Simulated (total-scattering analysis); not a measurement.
# Cooling CdTe: from the melt to an amorphous solid

The plot shows two simulated samples of CdTe that differ in temperature. The method: classical molecular dynamics, Stillinger-Weber II-VI potential (Zhou et al., Phys. Rev. B 88, 085309 (2013)). Each curve is an average over some 8 ps. The melt was made from a random start and cooled at 50 K/ps.

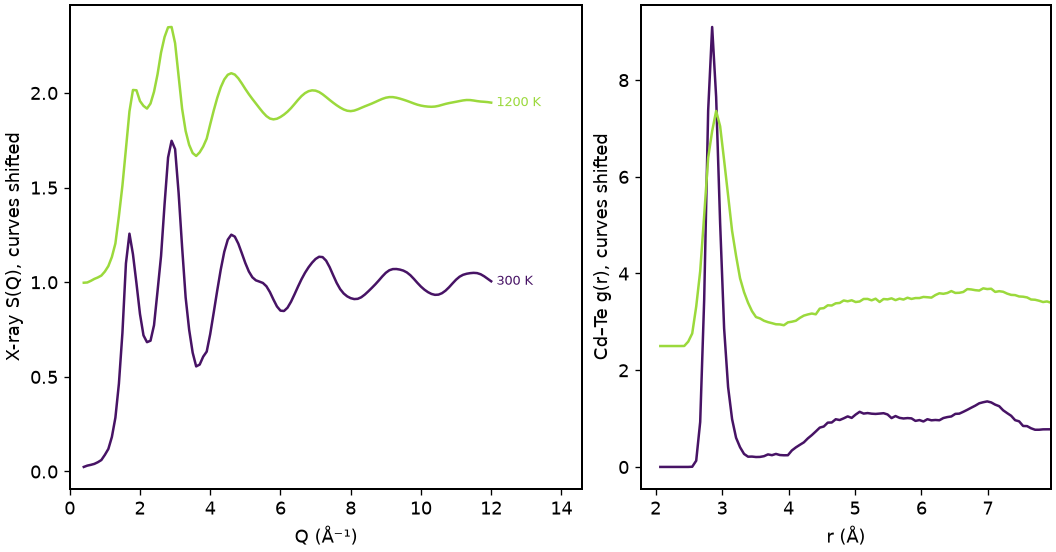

| temperature (K) | density (g/cm³) | highest peak of S(Q) (Å⁻¹) | S there | Cd–Te distance (Å) | Te around Cd up to 3.7 Å |
| --- | --- | --- | --- | --- | --- |
| 300 | 5.67 | 2.92 | 1.75 | 2.86 | 3.8 |
| 1200 | 5.59 | 2.85 | 1.41 | 2.91 | 3.9 |

On cooling from 1200 to 300 K the highest peak of S(Q) grows from 1.41 to 1.75: the colder the sample, the sharper its local order. The hottest sample is 1.4 % less dense than the coldest. At 300 K the atoms hardly diffuse any more, yet the curve still looks like a liquid's: broad waves and no sharp lines. That is what marks an amorphous solid. So fast a quench leaves no time for crystals; at ordinary rates they may well form.

Cost of the run (LAMMPS, dynamics of 91800 steps in all, CdTe, 800 atoms): 2.8 min of wall time on 1 thread of Arm Neoverse V1, shared host.
